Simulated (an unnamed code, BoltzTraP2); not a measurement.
# Carriers in PbSe

Wanted: the gap, valleys, effective masses and constant-relaxation-time transport of PbSe.

Program: the unnamed code. Level of theory: DFT LDA, scalar-relativistic, plane waves, PAW. Results are calculated unless marked as measured.

### Step 1. The structure

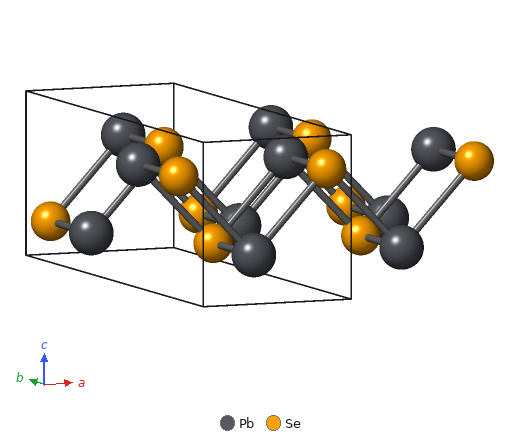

Start, viewed slightly off an axis; lead dark grey, selenium orange. 2×1×1 cells are drawn. This picture shows the conventional cell, with its axes. Some periodic images of atoms are drawn too.

### Step 2. A first look on a coarse mesh

A coarse mesh with broad smearing shows cheaply whether there is a gap and how far the cell is from rest. The later settings follow from it.

input.yaml reads:

```yaml
crystal:
  lattice:
    - [2.154877, -6.133947, 0.0]
    - [2.154877, 6.133947, 0.0]
    - [0.0, 0.0, 4.450494]
  atoms:
    - { symbol: Pb, position: [0.631761, 0.368239, 0.75] }
    - { symbol: Pb, position: [0.368239, 0.631761, 0.25] }
    - { symbol: Se, position: [0.86129, 0.13871, 0.75] }
    - { symbol: Se, position: [0.13871, 0.86129, 0.25] }
kpoints:
  mp_grid: { grid: [4, 4, 4] }
hamiltonian:
  xc: lda
scf:
  occupations: { method: gaussian, width: 0.1 }
output:
  forces: true
  stress: true
  eigenvalues: true
```

On the command line:

```bash
$ dft run input.yaml --threads 2 --pin off --max-ram 5120MiB --backend cpu --events-out ev --progress --plain --runs-dir out
```

Numbers of over 12 decimals in the logs are rounded to 6 here.

Output:

```text
Engine: dft, x86_64-unknown-linux-gnu
Pseudopotentials: kind: paw
Pseudopotential: Pb, paw, valence charge 14, recommended cutoff 420 eV (normal), Pb.paw
Pseudopotential: Se, paw, valence charge 16, recommended cutoff 420 eV (normal), Se.paw
Functional definition: SPW92
  exchange = slater_x
  correlation = pw_c
Crystal: 4 atoms, lattice volume = 117.652 Å³
Basis set: ecut = 420 eV, 2309 PW (Γ)
Bands: 36, of which v1, the nominal top of the filled ones, is band 30 counted from 1 (29 counted from 0)
Symmetry: 8 space group operations
Space group: Cmcm (ITA 63), of the structure as read, at distance tolerance 4.9e-5 Å
k-points: 21 of 64
Non-local potential: Pb, projectors of the file, l = 0: 2, l = 1: 2, l = 2: 2, l = 3: 2
Non-local potential: Se, projectors of the file, l = 0: 2, l = 1: 2, l = 2: 3, l = 3: 1
PAW form: soft (Blöchl's): semilocal exchange-correlation on the pseudo side does not see the compensation charge
PAW frozen core: Pb, regenerated for the run's functional, and the local potential with it (the file was generated under x = pbe(κ = 0.804, μ = 0.219515), c = pbe(β = 0.066725))
PAW frozen core: Se, regenerated for the run's functional, and the local potential with it (the file was generated under x = pbe(κ = 0.804, μ = 0.219515), c = pbe(β = 0.066725))
PAW one-centre angular grid: Pb, 590 points (default); XC on 64 Gauss nodes
PAW one-centre angular grid: Se, 590 points (default); XC on 64 Gauss nodes
Initial density: superposition of atomic densities (neutral atoms: chi_scale 0, normalization atom), corrected by the library's trained network
Initial wavefunctions: pseudopotential atomic-orbital guess
Functional: x = slater, c = lda
SCF iter   1: F=—  HF=-33973.049947 eV  |F-HF|=—  |Δ(HF+E_count)|=         —  Δρ=4.34e-3  dr2=1.90e-2  ethr=1.77e-3  ⟨swp⟩=6.7  Hψ=3043  notcnv=0
preconditioner: auto → Resta (q_TF=auto, 2.439 Å⁻¹)  ε∞=3.3  [insulator: Δε(μ)=1.077 eV  Ē_g=14.259 eV  σ=0.100 eV  W_gap=1.00  n_scr=26 (ndim 8)  ℏωp=21.7 eV  f_vac=0.003  D(μ)=0.00/eV (n_scr^D=0)  ε∞_Penn≈3.3]
SCF iter   2: F=—  HF=-33973.041942 eV  |F-HF|=—  |Δ(HF+E_count)|=   8.00e-3  Δρ=2.35e-3  dr2=4.28e-3  ethr=3.16e-5  ⟨swp⟩=1.4  Hψ=1087  notcnv=0  defer=1
SCF iter   3: F=—  HF=-33973.040794 eV  |F-HF|=—  |Δ(HF+E_count)|=   1.15e-3  Δρ=4.32e-4  dr2=3.18e-4  ethr=7.13e-6  ⟨swp⟩=2.0  Hψ=1000  notcnv=0  defer=1
SCF iter   4: F=—  HF=-33973.040717 eV  |F-HF|=—  |Δ(HF+E_count)|=   7.75e-5  Δρ=2.00e-4  dr2=3.85e-5  ethr=5.31e-7  ⟨swp⟩=2.0  Hψ=1348  notcnv=0  defer=1
SCF iter   5: F=—  HF=-33973.040709 eV  |F-HF|=—  |Δ(HF+E_count)|=   7.85e-6  Δρ=4.24e-5  dr2=2.20e-6  ethr=6.41e-8  ⟨swp⟩=2.0  Hψ=1348  notcnv=0  defer=1
SCF iter   6: F=—  HF=-33973.040707 eV  |F-HF|=—  |Δ(HF+E_count)|=   1.84e-6  Δρ=1.19e-5  dr2=1.99e-7  ethr=3.67e-9  ⟨swp⟩=2.0  Hψ=1348  notcnv=0  defer=1
SCF iter   7: F=-33973.040707 eV  HF=-33973.040707 eV  |F-HF|=4.67e-9  |Δ(HF+E_count)|=   4.92e-8  Δρ=3.07e-6  dr2=1.19e-8  ethr=1.67e-10  ⟨swp⟩=8.4  Hψ=3256  notcnv=0
SCF 1 converged in 7 iterations: F = -33973.040707 eV  dr2 = 1.19e-8
  greatest PAW one-centre occupation: 1.000 electrons in one spin orbital (limit 2), on the Se atom at site 3 (counted from 0), in its partial waves of l = 2
SCF converged after 7 iterations
Free energy (F): -33973.040707 eV
Harris-Foulkes:  -33973.040707 eV  (|F-HF|=4.67e-9)
Internal energy: -33973.040707 eV  (E = F + TS)
E sigma→0 (E₀):  -33973.040707 eV
Fermi energy:    8.287676 eV
--- Per-component energies (eV) ---
  E_band       = -894.648194
  E_kinetic    = 812.879307
  E_local      = -7218.351786  (includes V_loc(G=0)·N_el)
  E_nonlocal   = -470.281554
  E_hartree    = 3343.093844
  E_xc         = -645.274343
  E_vxc        = -463.593797  (∫ρ·V_xc dr)
  E_paw        = -23856.262483  (= ΣΔE_a)
  E_vpaw       = -241.483638  (= ΣTr[D̂ρ^β])
  E_aug_tail   = -0.001077  (compensation charges beyond the density's cutoff)
  E_ewald      = -5943.121913
  E_core_change = 4.279297  (= ΣΔE_core)
  E_smearing   = -0.000000  (= −TS)
  E_closure    = 0.000000  (closes the sum)
  Σ components = -33973.040707   (vs F -33973.040707, Δ=0.00e0)
--- Forces (eV/Å), atoms counted from 1 ---
  atom   1  Pb     0.00000000    -0.10535184     0.00000000
  atom   2  Pb     0.00000000     0.10535184     0.00000000
  atom   3  Se     0.00000000     0.08790688     0.00000000
  atom   4  Se     0.00000000    -0.08790688     0.00000000
  max |Σ_I F_I| component: 1.39e-17 eV/Å
--- Stress (GPa, compression-positive) ---
       -3.346286       0.000000       0.000000
        0.000000      -3.264516       0.000000
        0.000000       0.000000      -3.565311
  P = ⅓ Tr σ = -3.3920 GPa (-33.920 kbar)
--- Band table (eV; the first three rows and the last of 21) ---
  k-point 0: bands = [... 26 lower, 5.6358, 6.2378, 6.4991, 7.3948, 12.1609, 12.2171, 12.3727, 13.0017, ... 2 higher]
  k-point 1: bands = [... 26 lower, 6.0798, 6.6185, 6.9860, 7.1034, 10.7892, 10.9581, 11.0111, 11.6657, ... 2 higher]
  k-point 2: bands = [... 26 lower, 6.9273, 6.9273, 7.7304, 7.7304, 9.2275, 9.2275, 10.0663, 10.0663, ... 2 higher]
  k-point 20: bands = [... 26 lower, 6.8199, 6.8199, 7.3496, 7.3496, 9.0098, 9.0098, 10.5231, 10.5231, ... 2 higher]
```

Run time: 0.8 s. Hardware: 2 threads of AMD EPYC 9R45, shared host; peak memory 0.47 GiB; 1.5 s of CPU time.

A gap read on the k-mesh alone can miss the band edges.

Numbers from this step:

```
free energy                         : -33973.0407 eV
pressure                            : -3.392 GPa
energy per atom                     : -8493.2602 eV
volume per atom                     : 29.41 Å³
VBM k                               : 0, 0, -0.5
CBM k                               : -0.5, -0.5, 0
gap on the ground-state mesh        : 1.108 eV
direct gap on the ground-state mesh : 1.350 eV
```

Force by atom:

```csv
atom,x (eV/Å),y (eV/Å),z (eV/Å),size
Pb1,0.000,-0.105,0.000,0.105
Pb2,0.000,0.105,0.000,0.105
Se3,0.000,0.088,0.000,0.088
Se4,0.000,-0.088,0.000,0.088
```

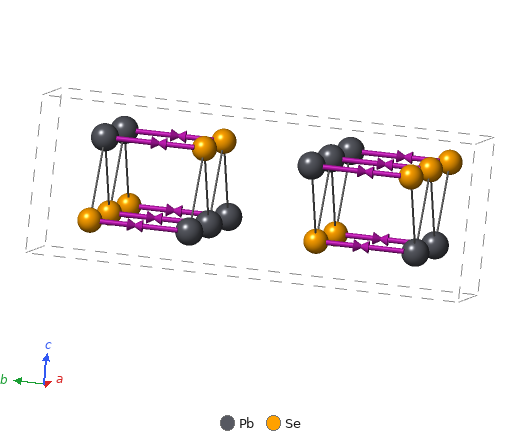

Force as arrows, the longest 0.105 eV/Å. 2×1×1 conventional cells are drawn. Some periodic images of atoms are drawn too.

The cell starts stretched (-3.4 GPa), and the mesh shows a gap of 1.11 eV.

### Step 3. Relaxing the structure

Gaps and masses hang on the geometry, which is therefore relaxed at this level first.

input.yaml, the sections that differ from step 2:

```yaml
kpoints:
  mp_grid: { grid: [8, 8, 6] }
scf:
  occupations: { method: gaussian, width: 0.02 }
output:
  forces: true
  stress: true
  eigenvalues: true
  write_density: true
  write_potential: true
  elf: true
  volumetric_format: npy
relax:
  adjacent_minimum: "off"
  f_tol: 0.005
  max_steps: 80
  cell: { stress_tol: 0.05 }
# crystal, hamiltonian: as in step 2
```

Output:

```text
[...]
Crystal: 4 atoms, lattice volume = 117.652 Å³
Basis set: ecut = 420 eV, 2309 PW (Γ)
Bands: 36, of which v1, the nominal top of the filled ones, is band 30 counted from 1 (29 counted from 0)
Symmetry: 8 space group operations
[...]
k-points: 84 of 384
[...]
SCF iter   1: F=—  HF=-33973.037706 eV  |F-HF|=—  |Δ(HF+E_count)|=         —  Δρ=4.28e-3  dr2=1.63e-2  ethr=1.77e-3  ⟨swp⟩=7.6  Hψ=12575  notcnv=0
[...]
SCF iter   7: F=-33973.029236 eV  HF=-33973.029236 eV  |F-HF|=3.91e-9  |Δ(HF+E_count)|=   8.69e-9  Δρ=3.31e-6  dr2=1.25e-8  ethr=1.67e-10  ⟨swp⟩=12.3  Hψ=21194  notcnv=0
SCF 1 converged in 7 iterations: F = -33973.029236 eV  dr2 = 1.25e-8
[...]
relax step   1: F+E_penalty+E_count = -33973.02923584 eV  Δ(F+E_penalty+E_count) = +0.000e0 eV  max|allowed force component| = 9.926e-2 eV/Å  Δτ_max = 0.0000 Å  P = -3.263 GPa  Ω = 117.652 Å³  (7 SCF iters, dr2 threshold 1.00e-7 eV, accepted)
Crystal: 4 atoms, lattice volume = 104.964 Å³
Basis set: ecut = 420 eV, 2031 PW (Γ)
[...]
iter 1 solved again at ethr=1.99e-5 eV; its pass at ethr=3.10e-3 eV (dr2=1.19e-2 eV) is discarded
[...]
SCF iter   6: F=-33973.129693 eV  HF=-33973.129693 eV  |F-HF|=2.24e-8  |Δ(HF+E_count)|=   4.66e-7  Δρ=8.59e-6  dr2=6.70e-8  ethr=6.67e-10  ⟨swp⟩=11.1  Hψ=28786  notcnv=0
SCF 2 converged in 6 iterations: F = -33973.129693 eV  dr2 = 6.70e-8
relax step   2: F+E_penalty+E_count = -33973.12969341 eV  Δ(F+E_penalty+E_count) = -1.005e-1 eV  max|allowed force component| = 1.715e-1 eV/Å  Δτ_max = 0.0674 Å  P = +1.511 GPa  Ω = 104.964 Å³  energy of the carried Pulay correction = +1.942e-3 eV  (6 SCF iters, dr2 threshold 4.00e-7 eV, accepted)
Crystal: 4 atoms, lattice volume = 106.861 Å³
Basis set: ecut = 420 eV, 2075 PW (Γ)
[...]
SCF iter   5: F=-33973.144129 eV  HF=-33973.144129 eV  |F-HF|=5.73e-8  |Δ(HF+E_count)|=   1.07e-6  Δρ=1.76e-5  dr2=2.72e-7  ethr=6.67e-10  ⟨swp⟩=11.9  Hψ=30248  notcnv=0
SCF 3 converged in 5 iterations: F = -33973.144129 eV  dr2 = 2.72e-7
relax step   3: F+E_penalty+E_count = -33973.14412926 eV  Δ(F+E_penalty+E_count) = -1.444e-2 eV  max|allowed force component| = 2.965e-2 eV/Å  Δτ_max = 0.0384 Å  P = -0.124 GPa  Ω = 106.861 Å³  energy of the carried Pulay correction = +1.627e-3 eV  (5 SCF iters, dr2 threshold 4.00e-7 eV, accepted)
[...]
relax step   4: F+E_penalty+E_count = -33973.14457712 eV  Δ(F+E_penalty+E_count) = -4.479e-4 eV  max|allowed force component| = 9.306e-3 eV/Å  Δτ_max = 0.0103 Å  P = -0.073 GPa  Ω = 107.105 Å³  energy of the carried Pulay correction = +1.588e-3 eV  (4 SCF iters, dr2 threshold 2.45e-7 eV, accepted)
[...]
relax step   5: F+E_penalty+E_count = -33973.14477083 eV  Δ(F+E_penalty+E_count) = -1.937e-4 eV  max|allowed force component| = 9.314e-4 eV/Å  Δτ_max = 0.0052 Å  P = +0.042 GPa  Ω = 106.739 Å³  energy of the carried Pulay correction = +1.647e-3 eV  (5 SCF iters, dr2 threshold 2.02e-8 eV, accepted)
[...]
relax step   6: F+E_penalty+E_count = -33973.14475897 eV  Δ(F+E_penalty+E_count) = +1.186e-5 eV  max|allowed force component| = 4.749e-3 eV/Å  Δτ_max = 0.0009 Å  P = -0.001 GPa  Ω = 106.839 Å³  energy of the carried Pulay correction = +1.631e-3 eV  (4 SCF iters, dr2 threshold 8.17e-9 eV, accepted)
[...]
SCF iter   6: F=-33973.143365 eV  HF=-33973.143365 eV  |F-HF|=7.28e-12  |Δ(HF+E_count)|=  1.46e-11  Δρ=3.24e-8  dr2=1.57e-12  ethr=1.00e-12  ⟨swp⟩=6.0  Hψ=13497  notcnv=0
SCF 7 converged in 6 iterations: F = -33973.143365 eV  dr2 = 1.57e-12
relax step   7: F+E_penalty+E_count = -33973.14336484 eV  Δ(F+E_penalty+E_count) = +1.394e-3 eV  max|allowed force component| = 4.817e-3 eV/Å  Δτ_max = 0.0000 Å  P = -0.009 GPa  Ω = 106.839 Å³  stress off target by 2.95e-2 GPa  SCF on the basis re-selected at this cell (its energy is not comparable with the rows above)  (6 SCF iters)
basis re-selected at this cell: Δ(F+E_penalty+E_count) = +1.394e-3 eV, ΔP = -0.008 GPa vs the last step (what re-selecting the basis moved, of the pressure what is left beyond the Pulay correction that the steps carried, after the strain that the cell walked since its last selection, with what the two solves' SCF thresholds leave and, on support functions, any second-order correction that the steps lacked; it is no m [...]
SCF converged after 6 iterations
Free energy (F): -33973.143365 eV
[...]
Internal energy: -33973.143365 eV  (E = F + TS)
E sigma→0 (E₀):  -33973.143365 eV
Fermi energy:    9.664215 eV
[...]
--- Forces (eV/Å), atoms counted from 1 ---
  atom   1  Pb     0.00000000     0.00433995     0.00000000
  atom   2  Pb     0.00000000    -0.00433995     0.00000000
  atom   3  Se     0.00000000    -0.00481656     0.00000000
  atom   4  Se     0.00000000     0.00481656     0.00000000
  max |Σ_I F_I| component: 0.00e0 eV/Å
--- Stress (GPa, compression-positive) ---
       -0.027190       0.000000       0.000000
        0.000000       0.028260       0.000000
        0.000000       0.000000      -0.029460
  P = ⅓ Tr σ = -0.0095 GPa (-0.095 kbar)
--- Band table (eV; the first three rows and the last of 84) ---
  k-point 0: bands = [... 26 lower, 6.9215, 7.2939, 7.7464, 8.6265, 13.4528, 13.5682, 14.0293, 14.5192, ... 2 higher]
  k-point 1: bands = [... 26 lower, 7.1378, 7.4993, 8.0598, 8.4062, 12.9962, 13.2267, 13.3486, 13.7896, ... 2 higher]
  k-point 2: bands = [... 26 lower, 7.7046, 7.9957, 8.3985, 8.7858, 11.5623, 11.5624, 11.9053, 12.2893, ... 2 higher]
  k-point 83: bands = [... 26 lower, 8.3137, 8.3137, 8.6582, 8.6582, 10.4743, 10.4743, 12.0541, 12.0541, ... 2 higher]
--- Relaxed structure (6 steps of the walk, 6 accepted, 1 SCFs on fresh bases) ---
  F+E_penalty+E_count = -33973.14336484 eV   max|allowed force component| = 4.817e-3 eV/Å   (the final SCF, on the basis selected at the relaxed cell)
  cell:  # Å, volume = 106.8392 Å³
    - [2.098559, -5.826503, 0.0]
    - [2.098559, 5.826503, 0.0]
    - [0.0, 0.0, 4.368896]
  atoms:
    - { symbol: Pb, position: [0.626384, 0.373616, 0.75] }
    - { symbol: Pb, position: [0.373616, 0.626384, 0.25] }
    - { symbol: Se, position: [0.866532, 0.133468, 0.75] }
    - { symbol: Se, position: [0.133468, 0.866532, 0.25] }
```

Wall time 21 s (2 threads); peak memory 0.65 GiB.

The steps of the relaxation:

```csv
step,energy less that of the first step (eV),largest force component (eV/Å),pressure (GPa),volume (Å³)
1,0.0000,0.0993,-3.26,117.65
2,-0.1005,0.1715,1.51,104.96
3,-0.1149,0.0297,-0.12,106.86
4,-0.1153,0.0093,-0.07,107.10
5,-0.1155,0.0009,0.04,106.74
6,-0.1155,0.0047,0.00,106.84
7*,-0.1141,0.0048,-0.01,106.84
```

Relaxation steps marked * repeat the geometry before them on a plane-wave basis chosen anew for their cell, so energy and pressure can jump there.

The run keeps the 8 symmetry operations that it works with, so distortions that break them were not tested.

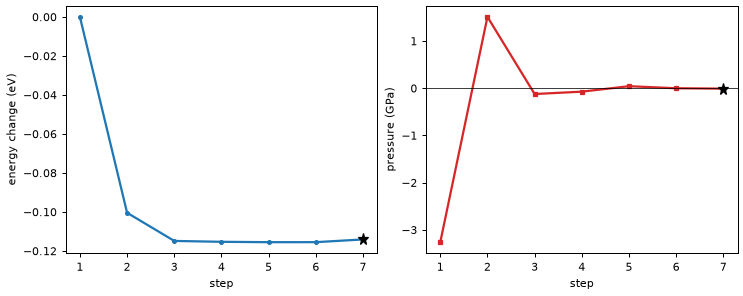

Energy and pressure along the relaxation. Stars mark steps on a basis chosen anew.

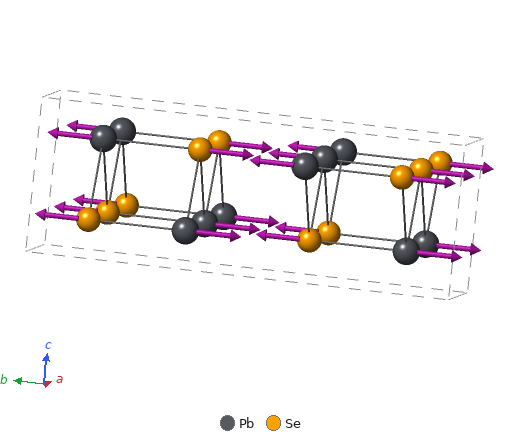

Displacements in the relaxation, exaggerated, measured against the changing cell; the longest in the cell stands for 0.06 Å. 2×1×1 conventional cells are drawn. Some periodic images of atoms are drawn too.

```csv
"conventional cell, symmetrised",before,after,change
a (Å),4.310,4.197,-2.6 %
b (Å),12.268,11.653,-5.0 %
c (Å),4.450,4.369,-1.8 %
volume (Å³/atom),29.41,26.71,-9.2 %
```

The atoms that moved most (Å, as changes of fractional coordinates times the final cell):

```csv
atom,dx,dy,dz,length
Pb1,0.000,0.063,0.000,0.063
Pb2,0.000,-0.063,0.000,0.063
Se3,0.000,-0.061,0.000,0.061
Se4,0.000,0.061,0.000,0.061
```

Final coordinates:

```xyz
4
Lattice="2.0986 -5.8265 0.0000 2.0986 5.8265 0.0000 0.0000 0.0000 4.3689" Properties=species:S:1:pos:R:3 pbc="T T T"
Pb    2.0986   -1.4727    3.2767
Pb    2.0986    1.4727    1.0922
Se    2.0986   -4.2712    3.2767
Se    2.0986    4.2712    1.0922
```

This step gave:

```
free energy                         : -33973.1434 eV
pressure                            : -0.009463 GPa
energy per atom                     : -8493.2858 eV
volume per atom                     : 26.71 Å³
VBM k                               : 0.125, 0.25, 0
CBM k                               : 0.375, 0.375, 0
gap on the ground-state mesh        : 0.8159 eV
direct gap on the ground-state mesh : 0.9523 eV
```

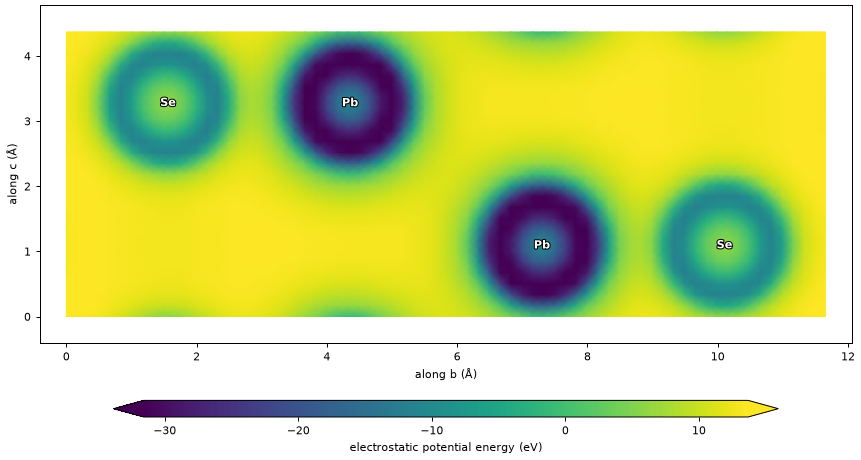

Electrostatic potential energy in the bc plane of the conventional cell at fractional x = 0.000, with atoms of Pb and Se within 0.2 Å of it. With pseudopotentials it is smooth inside the atoms' cores, unlike the true potential.

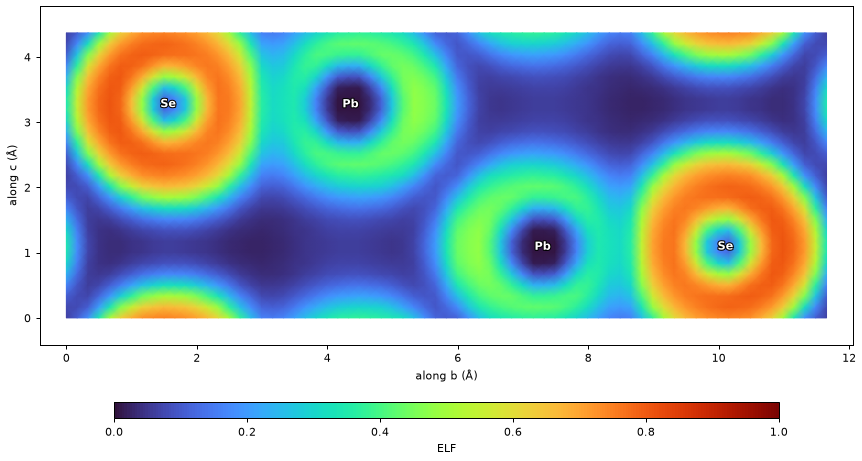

ELF in the bc plane of the conventional cell at fractional x = 0.000, with atoms of Pb and Se within 0.2 Å of it. It is the smooth field of the valence electrons, not physical close to the nuclei.

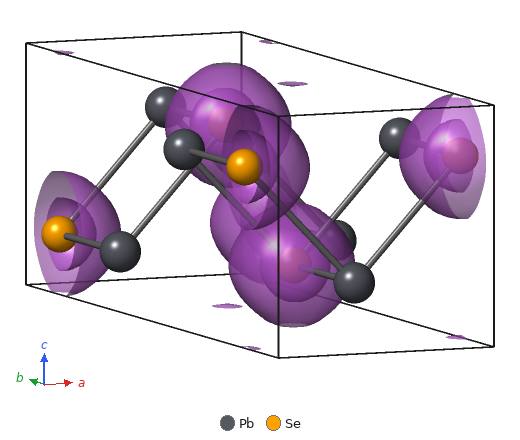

Surface of ELF = 0.73.

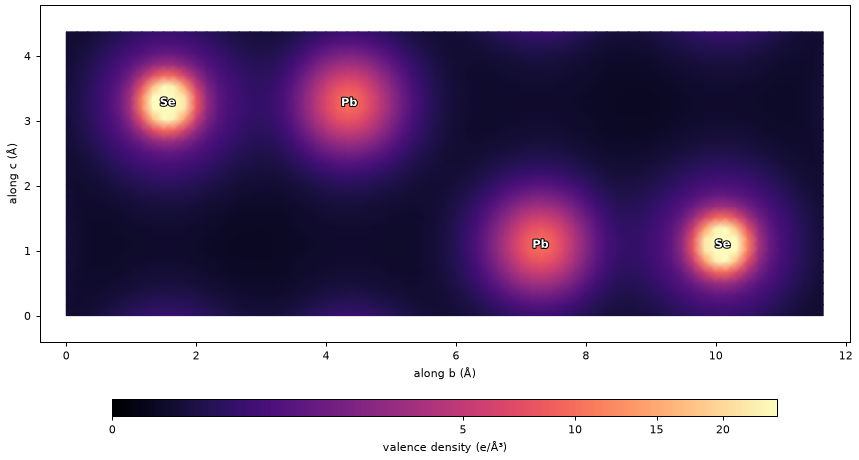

Valence density in the bc plane of the conventional cell at fractional x = 0.000, with atoms of Pb and Se within 0.2 Å of it. It is the smooth field of the valence electrons, not physical close to the nuclei. The colour scale is stretched toward low values.

The cell shrank by 9.2 % in volume. First to last step the energy falls by 0.114 eV, across changes of basis; the largest move, 0.06 Å, is that of Pb1 and 1 other atom alike.

(Continued in part 2 of 3.)

[Launcher and loader lines and one remark on files are left out of these logs.]

[Logs are printed without paths, hosts, clocks, repeated set-up lines and the standing remarks that a program may print on its own settings, such as how far it seeks lower states.]

[Hosts, paths, dates, database ids (printed as entryN), source tags and the programs' standing remarks are cut or masked in the printed files.]
